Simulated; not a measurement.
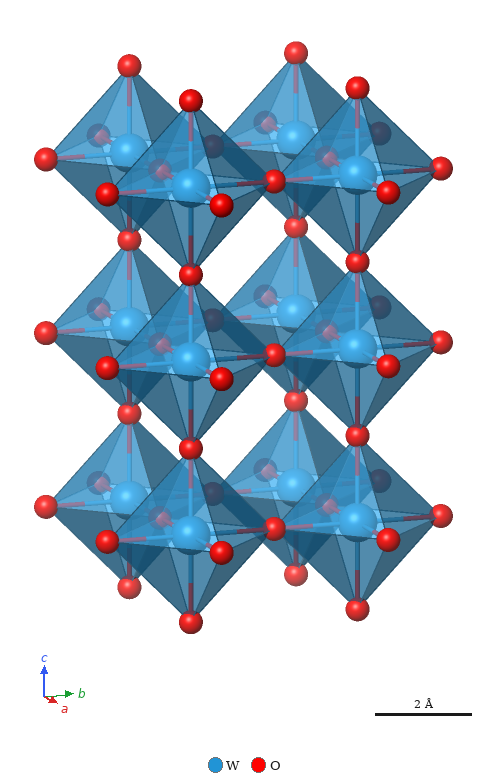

Fig. 1: The structure as given in the input (polyhedral view of the cell of the calculation, repeated 1 × 1 × 2, seen slightly off an axis; polyhedra are completed across the faces of the cell).

# Elastic-constant calculation of WO₃ (part 1 of 2)

System: WO₃ (Pm-3m, 4 atoms in the cell).
Method: DFT PBEsol, scalar-relativistic, plane waves, PAW, no spin polarisation.

The structure derives from a Materials Project entry. It belongs to a series of runs on one base structure; here: elastic constants, atoms relaxed.

Log:
```
Engine: dft, x86_64-unknown-linux-gnu
Pseudopotentials: kind: paw
Pseudopotential: W, paw, valence charge 14, recommended cutoff 420 eV (normal), W.paw
Pseudopotential: O, paw, valence charge 6, recommended cutoff 420 eV (normal), O.paw
Functional definition: PBEsol
  exchange = pbesol_x
  correlation = pbesol_c
Crystal: 4 atoms, lattice volume = 51.973 Å³
Basis set: ecut = 420 eV, 1021 PW (Γ), exchange–correlation on 50×50×50 points (8 copies of the dense FFT grid, shifted against one another)
Bands: 20, of which v1, the nominal top of the filled ones, is band 16 counted from 1 (15 counted from 0)
Symmetry: 48 space group operations
Space group: Pm-3m (ITA 221), of the structure as read, at distance tolerance 3.7e-5 Å
k-points: 56 of 1000
Non-local potential: W, projectors of the file, l = 0: 3, l = 1: 2, l = 2: 2, l = 3: 1
Non-local potential: O, projectors of the file, l = 0: 2, l = 1: 2, l = 2: 1
PAW form: soft (Blöchl's): semilocal exchange-correlation on the pseudo side does not see the compensation charge
PAW frozen core: W, regenerated for the run's functional, and the local potential with it (the file was generated under x = pbe(κ = 0.804, μ = 0.2195149727645171), c = pbe(β = 0.06672455060314922))
PAW frozen core: O, regenerated for the run's functional, and the local potential with it (the file was generated under x = pbe(κ = 0.804, μ = 0.2195149727645171), c = pbe(β = 0.06672455060314922))
PAW one-centre angular grid: W, 590 points (default); XC on 64 Gauss nodes
PAW one-centre angular grid: O, 110 points (default); XC on 64 Gauss nodes
Initial density: superposition of atomic densities (neutral atoms: chi_scale 0, normalization atom), corrected by the library's trained network
Initial wavefunctions: pseudopotential atomic-orbital guess
Functional: x = pbesol(κ = 0.804, μ = 0.12345679012345678), c = pbesol(β = 0.046)
SCF iter   1: F=—  HF=-11940.020871 eV  |F-HF|=—  |Δ(HF+E_count)|=         —  Δρ=1.67e-2  dr2=1.20e-1  ethr=1.77e-3  ⟨swp⟩=4.8  Hψ=4932  notcnv=0  defer=91
preconditioner: auto → Resta (q_TF=auto, 2.516 Å⁻¹)  ε∞=5.6  [insulator: Δε(μ)=0.415 eV  Ē_g=11.735 eV  n_scr=18 (ndim 8)  ℏωp=25.2 eV  f_vac=0.187  ε∞_Penn≈5.6]
SCF iter   2: F=—  HF=-11939.996068 eV  |F-HF|=—  |Δ(HF+E_count)|=   2.48e-2  Δρ=5.01e-3  dr2=1.11e-2  ethr=3.75e-4  ⟨swp⟩=2.4  Hψ=2201  notcnv=0  defer=93
SCF iter   3: F=—  HF=-11939.993884 eV  |F-HF|=—  |Δ(HF+E_count)|=   2.18e-3  Δρ=1.58e-3  dr2=6.25e-4  ethr=3.45e-5  ⟨swp⟩=2.0  Hψ=1748  notcnv=0  defer=101
SCF iter   4: F=—  HF=-11939.993925 eV  |F-HF|=—  |Δ(HF+E_count)|=   4.10e-5  Δρ=1.78e-4  dr2=1.63e-5  ethr=1.95e-6  ⟨swp⟩=2.0  Hψ=2139  notcnv=0  defer=101
SCF iter   5: F=—  HF=-11939.994604 eV  |F-HF|=—  |Δ(HF+E_count)|=   6.78e-4  Δρ=6.06e-5  dr2=3.65e-6  ethr=5.09e-8  ⟨swp⟩=2.0  Hψ=1910  notcnv=0  defer=30
SCF iter   6: F=—  HF=-11939.994602 eV  |F-HF|=—  |Δ(HF+E_count)|=   1.63e-6  Δρ=2.38e-5  dr2=5.33e-7  ethr=1.14e-8  ⟨swp⟩=2.7  Hψ=2035  notcnv=0  defer=5
SCF iter   7: F=—  HF=-11939.994606 eV  |F-HF|=—  |Δ(HF+E_count)|=   3.64e-6  Δρ=5.19e-6  dr2=1.13e-8  ethr=1.67e-9  ⟨swp⟩=2.0  Hψ=1658  notcnv=0  defer=14
SCF iter   8: F=—  HF=-11939.994606 eV  |F-HF|=—  |Δ(HF+E_count)|=   5.97e-8  Δρ=8.53e-7  dr2=2.76e-10  ethr=3.52e-11  ⟨swp⟩=2.1  Hψ=1791  notcnv=0  defer=16
SCF iter   9: F=—  HF=-11939.994606 eV  |F-HF|=—  |Δ(HF+E_count)|=   2.22e-9  Δρ=2.11e-7  dr2=2.72e-11  ethr=8.63e-13 (applied; sched 1.00e-12)  ⟨swp⟩=2.7  Hψ=1783  notcnv=0  defer=17
SCF iter  10: F=—  HF=-11939.994606 eV  |F-HF|=—  |Δ(HF+E_count)|=  2.00e-10  Δρ=3.01e-8  dr2=3.33e-13  ethr=8.50e-14 (applied; sched 1.00e-12)  ⟨swp⟩=2.6  Hψ=1784  notcnv=0  defer=17
SCF iter  11: F=-11939.994606 eV  HF=-11939.994606 eV  |F-HF|=3.64e-12  |Δ(HF+E_count)|=  3.64e-12  Δρ=3.09e-9  dr2=2.13e-15  ethr=1.00e-12  ⟨swp⟩=7.2  Hψ=5181  notcnv=0
SCF 1 converged in 11 iterations: F = -11939.994606 eV  dr2 = 2.13e-15
  greatest PAW one-centre occupation: 1.000 electrons in one spin orbital (limit 2), on the W atom at site 0 (counted from 0), in its partial waves of l = 0
Crystal: 4 atoms, lattice volume = 51.869 Å³
Symmetry: 16 space group operations
k-points: 126 of 1000
Initial density: handed on by an earlier stage of this run
Initial wavefunctions: those handed on with the density
iter 1 solved again at ethr=5.44e-7 eV; its pass at ethr=3.10e-3 eV (dr2=1.74e-4 eV) is discarded
SCF iter   1: F=—  HF=-11939.983865 eV  |F-HF|=—  |Δ(HF+E_count)|=         —  Δρ=6.74e-4  dr2=1.55e-4  ethr=5.44e-7  ⟨swp⟩=2.0  Hψ=12018  notcnv=0  defer=236
preconditioner: auto → Resta (q_TF=auto, 2.517 Å⁻¹)  ε∞=5.5  [insulator: Δε(μ)=0.647 eV  Ē_g=11.872 eV  n_scr=18 (ndim 8)  ℏωp=25.3 eV  f_vac=0.183  ε∞_Penn≈5.5]
SCF iter   2: F=—  HF=-11939.983828 eV  |F-HF|=—  |Δ(HF+E_count)|=   3.64e-5  Δρ=2.54e-4  dr2=3.10e-5  ethr=4.83e-7  ⟨swp⟩=2.0  Hψ=3996  notcnv=0  defer=155
SCF iter   3: F=—  HF=-11939.984483 eV  |F-HF|=—  |Δ(HF+E_count)|=   6.54e-4  Δρ=1.36e-4  dr2=8.22e-6  ethr=9.68e-8  ⟨swp⟩=2.6  Hψ=4278  notcnv=0  defer=97
SCF iter   4: F=—  HF=-11939.984483 eV  |F-HF|=—  |Δ(HF+E_count)|=   1.80e-7  Δρ=3.10e-5  dr2=8.22e-7  ethr=2.57e-8  ⟨swp⟩=2.0  Hψ=3831  notcnv=0  defer=37
SCF iter   5: F=—  HF=-11939.984482 eV  |F-HF|=—  |Δ(HF+E_count)|=   5.60e-7  Δρ=1.26e-5  dr2=1.09e-7  ethr=2.57e-9  ⟨swp⟩=2.2  Hψ=3651  notcnv=0  defer=27
SCF iter   6: F=—  HF=-11939.984482 eV  |F-HF|=—  |Δ(HF+E_count)|=   1.12e-7  Δρ=1.19e-5  dr2=6.68e-8  ethr=3.42e-10  ⟨swp⟩=2.0  Hψ=3987  notcnv=0  defer=27
SCF iter   7: F=—  HF=-11939.984482 eV  |F-HF|=—  |Δ(HF+E_count)|=   1.55e-8  Δρ=2.16e-6  dr2=2.52e-9  ethr=2.09e-10  ⟨swp⟩=2.1  Hψ=3571  notcnv=0  defer=27
SCF iter   8: F=—  HF=-11939.984482 eV  |F-HF|=—  |Δ(HF+E_count)|=   1.14e-8  Δρ=3.69e-7  dr2=6.96e-11  ethr=7.89e-12  ⟨swp⟩=2.1  Hψ=3937  notcnv=0  defer=27
SCF iter   9: F=—  HF=-11939.984482 eV  |F-HF|=—  |Δ(HF+E_count)|=  5.89e-10  Δρ=7.42e-8  dr2=3.96e-12  ethr=2.17e-13 (applied; sched 1.00e-12)  ⟨swp⟩=2.7  Hψ=4136  notcnv=0  defer=27
SCF iter  10: F=—  HF=-11939.984482 eV  |F-HF|=—  |Δ(HF+E_count)|=  2.55e-11  Δρ=1.97e-8  dr2=2.52e-13  ethr=1.24e-14 (applied; sched 1.00e-12)  ⟨swp⟩=2.6  Hψ=3893  notcnv=0  defer=27
SCF iter  11: F=-11939.984482 eV  HF=-11939.984482 eV  |F-HF|=1.82e-12  |Δ(HF+E_count)|=  1.82e-12  Δρ=8.40e-9  dr2=3.54e-14  ethr=1.00e-12  ⟨swp⟩=5.1  Hψ=9239  notcnv=0
SCF 2 converged in 11 iterations: F = -11939.984482 eV  dr2 = 3.54e-14
Crystal: 4 atoms, lattice volume = 52.076 Å³
iter 1 solved again at ethr=2.80e-10 eV; its pass at ethr=3.10e-3 eV (dr2=8.95e-8 eV) is discarded
SCF iter   1: F=—  HF=-11940.003297 eV  |F-HF|=—  |Δ(HF+E_count)|=         —  Δρ=2.19e-5  dr2=6.47e-8  ethr=2.80e-10  ⟨swp⟩=3.2  Hψ=12904  notcnv=0  defer=126
preconditioner: auto → Resta (q_TF=auto, 2.516 Å⁻¹)  ε∞=5.5  [insulator: Δε(μ)=0.642 eV  Ē_g=11.833 eV  n_scr=18 (ndim 8)  ℏωp=25.2 eV  f_vac=0.186  ε∞_Penn≈5.5]
SCF iter   2: F=—  HF=-11940.003957 eV  |F-HF|=—  |Δ(HF+E_count)|=   6.59e-4  Δρ=1.37e-5  dr2=4.14e-8  ethr=2.02e-10  ⟨swp⟩=3.2  Hψ=5927  notcnv=0  defer=126
SCF iter   3: F=—  HF=-11940.003957 eV  |F-HF|=—  |Δ(HF+E_count)|=   5.29e-9  Δρ=7.65e-6  dr2=5.88e-9  ethr=1.29e-10  ⟨swp⟩=2.6  Hψ=3765  notcnv=0  defer=126
SCF iter   4: F=—  HF=-11940.003957 eV  |F-HF|=—  |Δ(HF+E_count)|=   2.14e-9  Δρ=2.75e-6  dr2=8.17e-10  ethr=1.84e-11  ⟨swp⟩=2.1  Hψ=3977  notcnv=0  defer=126
SCF iter   5: F=—  HF=-11940.003957 eV  |F-HF|=—  |Δ(HF+E_count)|=  4.35e-10  Δρ=5.96e-7  dr2=8.19e-11  ethr=2.55e-12  ⟨swp⟩=2.7  Hψ=3985  notcnv=0  defer=126
SCF iter   6: F=—  HF=-11940.003957 eV  |F-HF|=—  |Δ(HF+E_count)|=  5.46e-12  Δρ=1.96e-7  dr2=1.20e-11  ethr=2.56e-13 (applied; sched 1.00e-12)  ⟨swp⟩=2.0  Hψ=3535  notcnv=0  defer=126
SCF iter   7: F=—  HF=-11940.003957 eV  |F-HF|=—  |Δ(HF+E_count)|=  1.82e-12  Δρ=4.60e-8  dr2=5.26e-13  ethr=3.74e-14 (applied; sched 1.00e-12)  ⟨swp⟩=2.1  Hψ=3544  notcnv=0  defer=126
SCF iter   8: F=-11940.003957 eV  HF=-11940.003957 eV  |F-HF|=1.82e-12  |Δ(HF+E_count)|=    0.00e0  Δρ=5.17e-9  dr2=1.82e-14  ethr=1.00e-12  ⟨swp⟩=5.0  Hψ=9469  notcnv=0
SCF 3 converged in 8 iterations: F = -11940.003957 eV  dr2 = 1.82e-14
Crystal: 4 atoms, lattice volume = 51.972 Å³
Symmetry: 8 space group operations
k-points: 186 of 1000
iter 1 solved again at ethr=2.39e-8 eV; its pass at ethr=3.10e-3 eV (dr2=7.66e-6 eV) is discarded
SCF iter   1: F=—  HF=-11939.994040 eV  |F-HF|=—  |Δ(HF+E_count)|=         —  Δρ=1.19e-4  dr2=4.02e-6  ethr=2.39e-8  ⟨swp⟩=3.4  Hψ=19858  notcnv=0  defer=349
preconditioner: auto → Resta (q_TF=auto, 2.516 Å⁻¹)  ε∞=5.5  [insulator: Δε(μ)=0.648 eV  Ē_g=11.852 eV  n_scr=18 (ndim 8)  ℏωp=25.2 eV  f_vac=0.185  ε∞_Penn≈5.5]
SCF iter   2: F=—  HF=-11939.994701 eV  |F-HF|=—  |Δ(HF+E_count)|=   6.61e-4  Δρ=7.09e-5  dr2=1.57e-6  ethr=1.25e-8  ⟨swp⟩=2.0  Hψ=6057  notcnv=0  defer=187
SCF iter   3: F=—  HF=-11939.994700 eV  |F-HF|=—  |Δ(HF+E_count)|=   6.95e-7  Δρ=3.53e-5  dr2=5.49e-7  ethr=4.89e-9  ⟨swp⟩=2.1  Hψ=5787  notcnv=0  defer=132
SCF iter   4: F=—  HF=-11939.994700 eV  |F-HF|=—  |Δ(HF+E_count)|=   1.10e-7  Δρ=7.58e-6  dr2=1.07e-8  ethr=1.71e-9  ⟨swp⟩=2.6  Hψ=5857  notcnv=0  defer=132
SCF iter   5: F=—  HF=-11939.994700 eV  |F-HF|=—  |Δ(HF+E_count)|=   4.79e-9  Δρ=3.78e-6  dr2=2.72e-9  ethr=3.36e-11  ⟨swp⟩=1.6  Hψ=4680  notcnv=0  defer=132
SCF iter   6: F=—  HF=-11939.994700 eV  |F-HF|=—  |Δ(HF+E_count)|=   2.62e-9  Δρ=6.88e-7  dr2=6.28e-11  ethr=8.51e-12  ⟨swp⟩=2.2  Hψ=5494  notcnv=0  defer=132
SCF iter   7: F=—  HF=-11939.994700 eV  |F-HF|=—  |Δ(HF+E_count)|=  5.09e-11  Δρ=2.29e-7  dr2=1.10e-11  ethr=1.96e-13 (applied; sched 1.00e-12)  ⟨swp⟩=2.3  Hψ=6039  notcnv=0  defer=132
SCF iter   8: F=—  HF=-11939.994700 eV  |F-HF|=—  |Δ(HF+E_count)|=  3.64e-12  Δρ=1.24e-7  dr2=4.17e-12  ethr=3.45e-14 (applied; sched 1.00e-12)  ⟨swp⟩=2.2  Hψ=5637  notcnv=0  defer=132
SCF iter   9: F=—  HF=-11939.994700 eV  |F-HF|=—  |Δ(HF+E_count)|=    0.00e0  Δρ=4.34e-8  dr2=3.70e-13  ethr=1.30e-14 (applied; sched 1.00e-12)  ⟨swp⟩=2.0  Hψ=5294  notcnv=0  defer=132
SCF iter  10: F=-11939.994700 eV  HF=-11939.994700 eV  |F-HF|=1.82e-12  |Δ(HF+E_count)|=  1.82e-12  Δρ=3.00e-9  dr2=3.69e-15  ethr=1.00e-12  ⟨swp⟩=4.9  Hψ=13376  notcnv=0
SCF 4 converged in 10 iterations: F = -11939.994700 eV  dr2 = 3.69e-15
iter 1 solved again at ethr=2.43e-10 eV; its pass at ethr=3.10e-3 eV (dr2=7.78e-8 eV) is discarded
```

Run time: the PBEsol elastic-constant run behind this (4 atoms in its input) took 39 s of wall time on one thread of AMD EPYC 7R43 (Zen 3), with a peak memory of 0.49 GiB. Command: `dft run input.yaml --threads 1 --pin off --max-ram 3072MiB --backend cpu --events-out ev --progress --plain --runs-dir out`. The host was shared with other jobs. The program was a development build.
